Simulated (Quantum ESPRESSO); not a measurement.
# Valence band of KB₃H₈ at several photon energies

KB₃H₈ in the monoclinic space group P2₁/m; a = 5.323 Å, b = 8.128 Å, c = 5.573 Å and β = 94.6°. A PBE calculation by Quantum ESPRESSO (a plane-wave cutoff of 544 eV and 6 × 4 × 6 k-points). Each shell's density of states is weighted with its atomic cross section and its angular factor (unpolarised light, analyser at 60°) and broadened (Gaussian of 0.6 eV, Lorentzian of 0.2 eV growing by 0.08 eV per eV of depth).

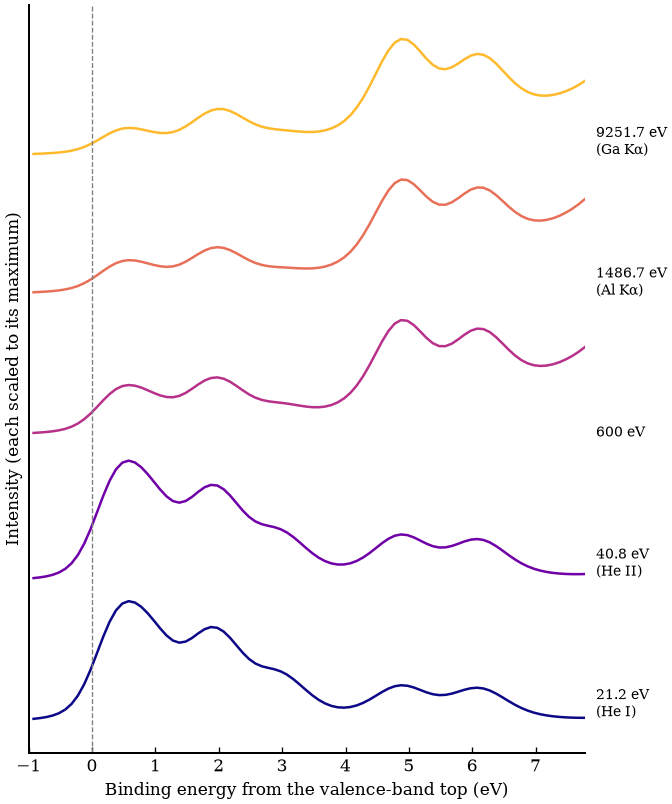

Shares of the plotted intensity:

| photon energy | B 2s (%) | B 2p (%) | H 1s (%) | K 3p (%) |
| --- | --- | --- | --- | --- |
| 21.2 eV (He I) | 4 | 47 | 49 | 0 |
| 40.8 eV (He II) | 12 | 51 | 37 | 1 |
| 600 eV | 44 | 10 | 8 | 36 |
| 1486.7 eV (Al Kα) | 46 | 4 | 5 | 41 |
| 9251.7 eV (Ga Kα) | 54 | 1 | 3 | 33 |

B 2s gives 4 % of the plotted intensity at 21.2 eV and 54 % at 9251.7 eV. Another strong line lies outside the plot: K 3p at 11.5 eV (with 600, 1486.7 and 9251.7 eV photons). With the lifetime broadening chosen here, its tail reaches into the plot and counts in the shares. Deeper filled states (mostly B 2s, near 9.3 eV) aren't shown.

Measured spectra hold satellites and a background too, and their peaks are shifted by self-energy effects.

Measured cost of this study's runs, whether or not they are used above (PBE, KB3H8, 24 atoms, k-mesh 6×4×6, cutoff 544.2 eV), all on 4 MPI ranks of Arm Neoverse V1, shared host:

| program | run | wall time |
| --- | --- | --- |
| Quantum ESPRESSO's pw.x | SCF | 2.5 min |
| Quantum ESPRESSO's projwfc.x | projections | 6.8 s |

Each time is that of one step. Some steps read the files of earlier runs, which need not all be listed here.

[This study's Quantum ESPRESSO runs used version 7.5.]
